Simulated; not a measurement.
# O_i (6-fold void) (0) in a 72-atom cell of SiO2 (P3_221), part 2 of 2

How does the lattice of SiO2 (P3_221) respond to O_i (6-fold void) at charge 0, and which states lie at the filling edge? The model is a cell of 72 host atoms with 1 O put in.

Plane-wave PAW DFT, PBEsol; relaxation and single points of a defect supercell.

So far: Starting point; Geometry, PBEsol.

## (2) Geometry, PBEsol (continued)

Level of this step: plane-wave PAW DFT, PBEsol; relaxation of all atoms of a defect supercell.

Relaxation path:

```
step  energy less that of the first step (eV)  largest force component (eV/Å)
   1                                   0.0000                          4.0793
   2                                  -2.1546                          2.6827
   3                                  -3.6123                          0.6105
   4                                  -3.6974                          0.5921
   5                                  -3.7217                          0.2255
   6                                  -3.7165                          0.6091
   7                                  -3.7434                          0.1212
   8                                  -3.7464                          0.0417
   9                                  -3.7472                          0.0578
  10                                  -3.7477                          0.0580
  11                                  -3.7479                          0.0369
  12                                  -3.7481                          0.0201
  13                                  -3.7482                          0.0120
```

Relaxation step 6 was tried and not accepted.

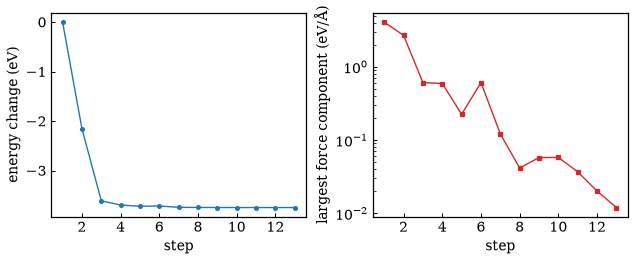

Energy and largest force along the relaxation.

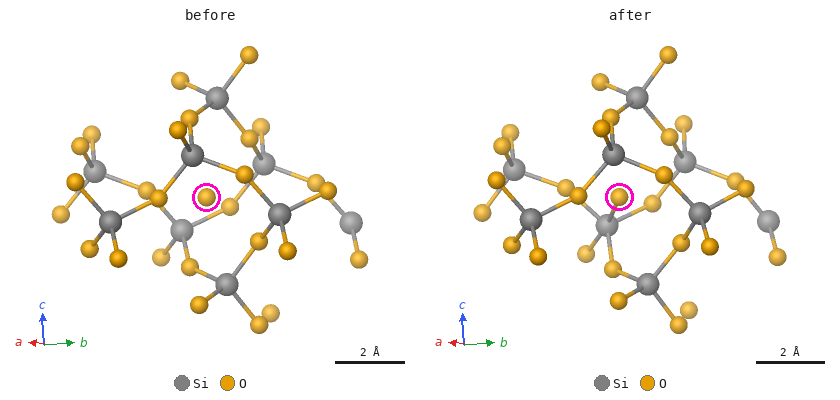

Before and after: the atoms that start within 5 Å of the centre. O73, which moves most, is ringed if it is among them. Bonds to atoms that aren't drawn are left out.

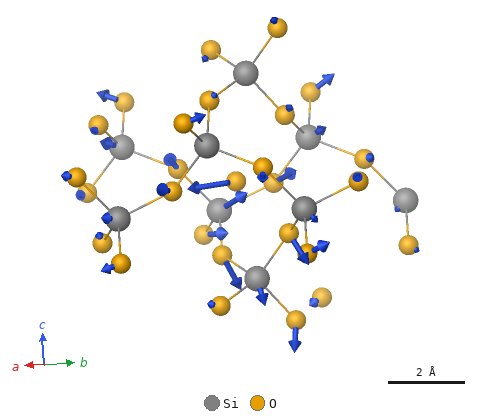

Displacements in the relaxation from the typed sites near the centre, exaggerated, the mean shift taken out; the longest in the cell stands for 0.25 Å. Bonds to atoms that aren't drawn are left out.

The atoms that moved most (Å, from the sites as typed, ahead of the random displacement, the mean shift of all atoms taken out):

| atom | dx | dy | dz | length |
| --- | --- | --- | --- | --- |
| O73 | 0.012 | -0.249 | -0.025 | 0.250 |
| O23 | -0.152 | -0.146 | 0.050 | 0.217 |
| Si3 | 0.039 | 0.162 | 0.066 | 0.180 |
| O9 | -0.086 | 0.028 | -0.149 | 0.175 |
| O7 | -0.165 | 0.007 | 0.045 | 0.172 |
| O40 | -0.013 | 0.079 | -0.132 | 0.154 |
| O22 | 0.035 | 0.140 | 0.004 | 0.145 |
| O8 | 0.047 | 0.015 | -0.127 | 0.136 |

The largest force component ends at 0.0120 eV/Å, within the tolerance of 0.02 eV/Å. The energy fell by 3.75 eV, counted from the randomly displaced start.

Neighbours of O73 at the end:

```
atom  distance (Å)
 Si3         1.872
 O23         2.151
  O9         2.224
 O17         2.370
 O40         2.510
  O7         2.522
 O43         2.715
 O51         2.762
Si37         2.784
```

## (3) Single point on the relaxed structure

Defect states can disperse in a cell of this size, so the energy is taken again at a 2×2×2 shifted mesh, on the relaxed structure. This run also reports how far each state near the gap is spread, and the spin density at the nuclei.

The sampling is now a 2×2×2 shifted mesh.

Input file q0_M2.point/input.yaml:

```yaml
crystal:
  checkpoint: "../q0_M2.relax.run"
  host: checkpoint
basis:
  ecutwfc: 420
  xc_grid: 2
hamiltonian:
  xc: pbesol
kpoints:
  mp_grid: { grid: [2, 2, 2], shift: [0.5, 0.5, 0.5] }
magnetization:
  spin_polarized: true
  initial_magnetization: 2
  spin_locking: { lock_magnetization: hard }
scf:
  occupations: { method: fermi_dirac, width: 0.01 }
  max_iter: 60
output:
  forces: true
  eigenvalues: true
  charged_corrections:
    epsilon: [2.49, 2.49, 2.52]
    static_epsilon: [4.62, 4.62, 4.85]
    defect_position: [0.462931, 0.173328, 0.405135]
  eigenstates: { localisation: true }
  populations: true
  efg: {}
  band_densities: [{ bands: [v1, v1] }, { bands: [c1, c1] }]
  write_density: true
  write_potential: true
  volumetric_format: npy
  elf: true
checkpoint:
  read: "../q0_M2.relax.run"
  write: "../q0_M2.point.run"
  compress: false
  write_wavefunctions: false
  write_every: 100000
```

Command:

```console
> dft run input.yaml --threads 8 --pin off --max-ram 22609MiB --backend cpu --events-out ev --progress --plain --runs-dir out
```

Numbers of over 12 decimals in the logs are rounded to 6 here.

The program printed:

```text
[...]
crystal.checkpoint: the structure is that of <dir>, a `relax` run, at its step 13: its result, under pbesol at a charge of 0 e; 73 atoms read, 0 with a starting moment; crystal.structure_sha256 for this input is
[...]
Crystal: 73 atoms, lattice volume = 922.944 Å³
Basis set: ecut = 420 eV, 18049 PW (Γ), exchange–correlation on 144×144×150 points (8 copies of the dense FFT grid, shifted against one another)
Bands: 269, of which v1, the nominal top of the filled ones, is band 195 counted from 1 (194 counted from 0)
Symmetry: 1 space group operations
[...]
k-points: 4 of 8 (time reversal used)
[...]
Stability of the state it starts from, as read at its close in the collinear treatment: not read negative (Ritz values of 1 − χ₀K, real part plus size of imaginary part, from 0.99 to 1.4, by its mixing steps under no symmetry); [...]
Starting moments: Σ|m| = 2 μB on 73 of 73 sites; this step starts from the density that it was given
[...]
iter 1 solved again at ethr=3.63e-7 eV; its pass at ethr=3.10e-3 eV (dr2=1.42e-3 eV) is discarded
[...]
SCF iter   6: F=-42473.652108 eV  HF=-42473.652108 eV  |F-HF|=3.89e-8  |Δ(HF+E_count)|=   4.18e-8  Δρ=1.77e-6 (↑1.09e-6 ↓1.77e-6)  dr2=5.87e-8  dr2_m=3.38e-9  M=2.000 μB ∫|m|=2.112 μB  ethr=2.56e-11  ⟨swp⟩=10.5  Hψ=12668  notcnv=0
SCF 1 converged in 6 iterations: F = -42473.652108 eV  dr2 = 5.87e-8
[...]
SCF converged after 6 iterations
[...]
Magnetization: 2.0000 μB (196.0000 up, 194.0000 down)
Absolute magnetization: 2.1123 μB (∫|ρ↑−ρ↓|, with the PAW one-centre terms)
[...]
Per-site moments (μB) at R_I (Å): [(1.9945112842120436e-7, 0.668102), (5.113711091120513e-6, 0.666823), (-0.00526909, 0.677026), [... 70 left out ...]
Free energy (F): -42473.652108 eV
[...]
Internal energy: -42473.652108 eV  (E = F + TS)
E sigma→0 (E₀):  -42473.652108 eV
Fermi energy:    3.266929 (↑ 5.530662, ↓ 3.266929) eV
[...]
--- Forces (eV/Å), atoms counted from 1 ---
  atom   1  Si    -0.00237016    -0.00270327     0.00168988
  atom   2  Si    -0.00090924     0.00020238     0.00252156
  atom   3  Si    -0.01905424    -0.01009951    -0.00747804
  [... 3 atoms left out ...]
  atom   7  O      0.00006726     0.00309224     0.00508908
  [... 1 atom left out ...]
  atom   9  O      0.01218242     0.00093754     0.00381403
  [... 7 atoms left out ...]
  atom  17  O      0.00250304     0.00050182     0.00436716
  [... 5 atoms left out ...]
  atom  23  O      0.00768986     0.00063960     0.01056071
  [... 13 atoms left out ...]
  atom  37  Si    -0.00234891     0.00655230    -0.00517075
  [... 2 atoms left out ...]
  atom  40  O     -0.00827308     0.00558138     0.00116448
  [... 2 atoms left out ...]
  atom  43  O     -0.00517935     0.00433792     0.00695659
  [... 7 atoms left out ...]
  atom  51  O     -0.00230896    -0.00109458    -0.00200865
  [... 21 atoms left out ...]
  atom  73  O      0.00087669    -0.00784032    -0.00285771
  max |Σ_I F_I| component: 2.20e-5 eV/Å
--- PAW observables at the nuclei: V_zz in 10²¹ V/m², potentials from the cell's mean, atoms counted from 1 ---
  [... 4 lines on atoms farther from the defect left out ...]
  atom   3  Si V_zz =    -0.994116   η = 0.4358   by run symmetry: allowed
            electrostatic potential = -1354.554566 V   contact ρ = 12751.055299 e/Å³   contact ρ_s (e/Å³): all electrons -0.245951, valence -0.250151
  [... 6 lines on atoms farther from the defect left out ...]
  atom   7  O  V_zz =    +8.590800   η = 0.2209   by run symmetry: allowed
[...]
atom   9  O  V_zz =    +7.182009   η = 0.5669   by run symmetry: allowed
[...]
atom  17  O  V_zz =    +8.644161   η = 0.2293   by run symmetry: allowed
[...]
atom  23  O  V_zz =    +8.077235   η = 0.5557   by run symmetry: allowed
[...]
atom  37  Si V_zz =    -0.964426   η = 0.3438   by run symmetry: allowed
[...]
atom  40  O  V_zz =    +9.101927   η = 0.1622   by run symmetry: allowed
[...]
atom  43  O  V_zz =    +9.635580   η = 0.0661   by run symmetry: allowed
[...]
atom  51  O  V_zz =    +9.460041   η = 0.2218   by run symmetry: allowed
[...]
atom  73  O  V_zz =   -17.675224   η = 0.0488   by run symmetry: allowed
[...]
--- Band table (eV; the first three rows and the last of 8) ---
[...]
[... further k-points left out ...]
--- Löwdin populations: 73 sites ---
  site symbol       q [e]    m [muB]
     0     Si      2.2322    -0.0000
     1     Si      2.2346    -0.0002
     2     Si      2.2761    -0.0287
  [... 3 atoms left out ...]
     6      O      6.7626     0.0086
  [... 1 atom left out ...]
     8      O      6.6953     0.1848
  [... 7 atoms left out ...]
    16      O      6.7269     0.1033
  [... 5 atoms left out ...]
    22      O      6.6959     0.2003
  [... 13 atoms left out ...]
    36     Si      2.2434    -0.0077
  [... 2 atoms left out ...]
    39      O      6.7491     0.0511
  [... 2 atoms left out ...]
    42      O      6.7702     0.0064
  [... 7 atoms left out ...]
    50      O      6.7676     0.0069
  [... 21 atoms left out ...]
    72      O      6.1941     1.4429
  spilling = 0.013530 (of n_electrons = 390.000000)
--- Band densities, each state counted as filled ---
  window                                       electrons  max residual (eV)  cut levels
  bands: [v1, v1]                    1.000000 + 1.000000             2.4e-4           0
  bands: [c1, c1]                    1.000000 + 1.000000             2.3e-4           0
```

It took 1.8 min on 8 threads of Arm Neoverse V2, shared host; peak memory 8.1 GiB; 12 min of CPU time.

The column dr2 measures how far the density is from self-consistency, as an energy; F and HF (Harris–Foulkes) agree once it is small.

Under PBEsol at a 2×2×2 shifted mesh the largest force component on this structure is 0.02 eV/Å.

From eigenstates.tsv, first k-point; energies on the run's zero. The participation number counts the atoms that a state is spread over, of 73; bands count from 0.

| spin | band | energy (eV) | occupation | participation | largest share on | share |
| --- | --- | --- | --- | --- | --- | --- |
| down | 188 | 2.246 | 1.00 | 43.2 | O53 | 0.05 |
| down | 189 | 2.282 | 1.00 | 37.7 | O53 | 0.05 |
| down | 190 | 2.315 | 1.00 | 38.5 | O58 | 0.06 |
| down | 191 | 2.350 | 1.00 | 22.1 | O22 | 0.12 |
| down | 192 | 2.394 | 1.00 | 10.0 | O22 | 0.25 |
| down | 193 | 2.623 | 1.00 | 4.6 | O73 | 0.42 |
| down | 194 | 3.903 | 0.00 | 2.2 | O73 | 0.65 |
| down | 195 | 4.075 | 0.00 | 2.2 | O73 | 0.66 |
| down | 196 | 8.968 | 0.00 | 68.6 | O69 | 0.02 |
| down | 197 | 9.614 | 0.00 | 50.9 | O67 | 0.03 |
| down | 198 | 9.680 | 0.00 | 50.3 | O31 | 0.04 |
| up | 190 | 2.245 | 1.00 | 39.3 | O18 | 0.05 |
| up | 191 | 2.267 | 1.00 | 30.9 | O9 | 0.08 |
| up | 192 | 2.287 | 1.00 | 40.2 | O73 | 0.05 |
| up | 193 | 2.326 | 1.00 | 41.7 | O58 | 0.05 |
| up | 194 | 2.364 | 1.00 | 22.6 | O24 | 0.11 |
| up | 195 | 2.524 | 1.00 | 8.3 | O22 | 0.27 |
| up | 196 | 8.956 | 0.00 | 68.8 | O69 | 0.02 |
| up | 197 | 9.608 | 0.00 | 51.3 | O67 | 0.03 |
| up | 198 | 9.663 | 0.00 | 51.0 | O31 | 0.04 |
| up | 199 | 9.825 | 0.00 | 64.2 | O49 | 0.02 |
| up | 200 | 10.250 | 0.00 | 61.8 | O54 | 0.03 |

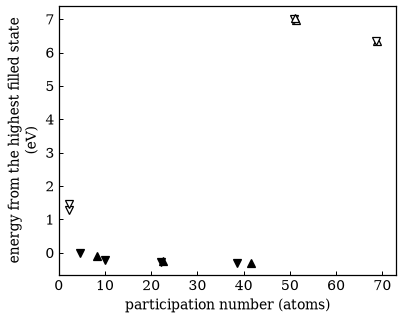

States next to the filling edge at the first k-point: energy against spread. Filled marks are occupied, open marks empty; triangles up and down are the spins.

Under PBEsol at the first k-point of a 2×2×2 shifted mesh, the highest filled state is spin down, spread over 5 of 73 atoms, and the lowest empty one, 1.28 eV above it, is spin down, spread over 2 of 73 atoms.

Löwdin populations of the atoms near the centre, and their excess over far atoms of the same element, which can also hold differences between inequivalent host sites (the log counts sites from 0):

```
atom  distance from the centre (Å)  electrons  excess
 O73                          0.25      6.194  -0.579
 Si3                          2.02      2.276   0.042
 O17                          2.22      6.727  -0.046
  O9                          2.32      6.695  -0.078
 O40                          2.34      6.749  -0.024
 O23                          2.38      6.696  -0.077
  O7                          2.53      6.763  -0.011
 O51                          2.71      6.768  -0.006
```

The largest moments in the atoms' spheres: O73 1.21, O23 0.16, O9 0.15, O17 0.08, O40 0.04, O22 0.01 μB.

Isotropic hyperfine couplings from the contact spin densities (Fermi contact term with core polarisation, no dipolar part), the largest:

| atom | isotope | distance from the centre (Å) | contact spin density (e/Å³) | A (MHz) |
| --- | --- | --- | --- | --- |
| O23 | 17O | 2.38 | 0.605 | -27.2 |
| Si3 | 29Si | 2.02 | -0.246 | 16.2 |
| O73 | 17O | 0.25 | 0.301 | -13.5 |
| O17 | 17O | 2.22 | 0.212 | -9.5 |
| O40 | 17O | 2.34 | 0.106 | -4.7 |
| O9 | 17O | 2.32 | 0.0411 | -1.8 |
| O7 | 17O | 2.53 | -0.0356 | 1.6 |
| Si37 | 29Si | 2.75 | -0.0233 | 1.5 |
| Si46 | 29Si | 2.91 | -0.0215 | 1.4 |
| O25 | 17O | 4.69 | 0.0298 | -1.3 |

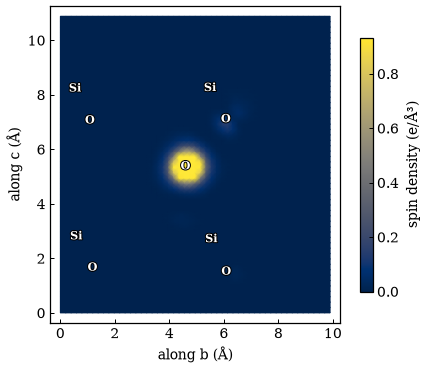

Spin density in the bc plane at fractional x = 0.463, through the centre, with atoms of O and Si within 0.45 Å of it.

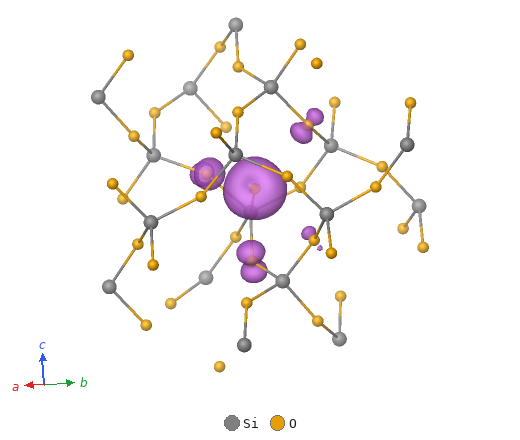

Surface of spin density = 0.11 e/Å³, which holds about 70 % of the integral of its size. Atoms within 5.5 Å of the centre are drawn. Bonds to atoms that aren't drawn are left out.

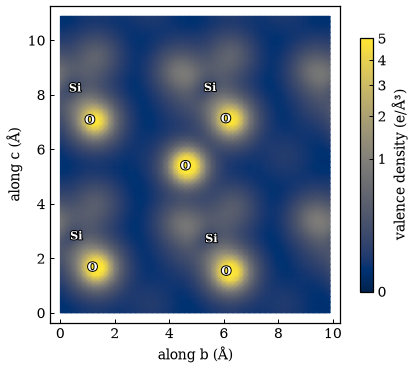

Valence density in the bc plane at fractional x = 0.463, through the centre, with atoms of O and Si within 0.45 Å of it. It is the smooth field of the valence electrons, not physical close to the nuclei. The colour scale is stretched toward low values.

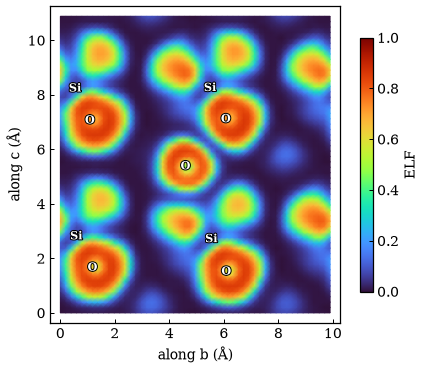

ELF in the bc plane at fractional x = 0.463, through the centre, with atoms of O and Si within 0.45 Å of it. It is the smooth field of the valence electrons, not physical close to the nuclei.

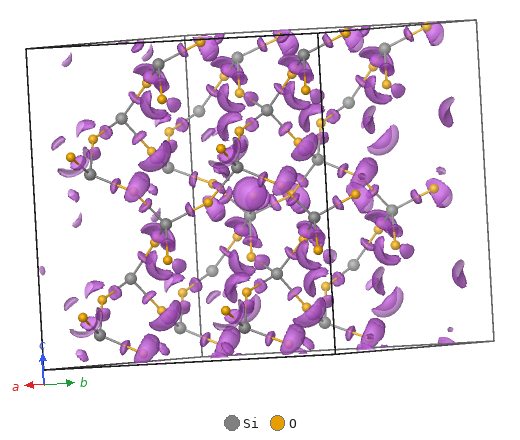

Surface of ELF = 0.84.

## (4) Results

| Item | Value |
| --- | --- |
| charge | 0 |
| total moment | 2.00 μB, locked in the input |
| energy over the lowest state of this charge, uncorrected | 1.39 eV |
| energy gained in the first finished relaxation of this state as set up | 3.75 eV, from the start as set up |
| largest displacement from the places given at the start | 0.25 Å |
| neighbours of O73 | Si 1.87, O 2.15, O 2.22, O 2.37, O 2.51, O 2.52 Å |
| highest filled state at the first k-point | spin down, spread over 5 of 73 atoms |
| lowest empty state at the first k-point | 1.28 eV above it, spin down, spread over 2 of 73 atoms |
| largest moment in an atom's sphere | 1.21 μB on O73 |
| largest contact hyperfine coupling | -27 MHz (17O, O23) |

At charge 0 the cell relaxes by 3.75 eV from its start (a figure that depends in part on that start) in its first finished relaxation; after the last one (PBEsol) atoms stand up to 0.25 Å from the places given at the start; at the first k-point the highest filled state is spread over 5 of 73 atoms and the lowest empty one lies 1.28 eV above it. Another run of this charge, with another spin or start, lies 1.39 eV lower under PBEsol at a 2×2×2 shifted mesh, so this is not the ground state. The energy fell by 3.748 eV from the randomly displaced start; against the sites as typed, O73 ends farthest off, by 0.25 Å, once the mean shift is taken out. Limits: PBEsol makes the gap too small and tends to spread out bound carriers.

[Logs are printed without paths, hosts, clocks, repeated set-up lines and the standing remarks that a program may print on its own settings, such as how far it seeks lower states.]

[Hosts, paths, dates, database ids (printed as entryN), source tags and the programs' standing remarks are cut or masked in the printed files.]

[A defect's name tells the site on which it was built; relaxed atoms can leave that site.]

[For some hosts the program warned that the k-mesh of the response run may be too coarse for force constants and the static dielectric constant; such warnings are not shown here.]
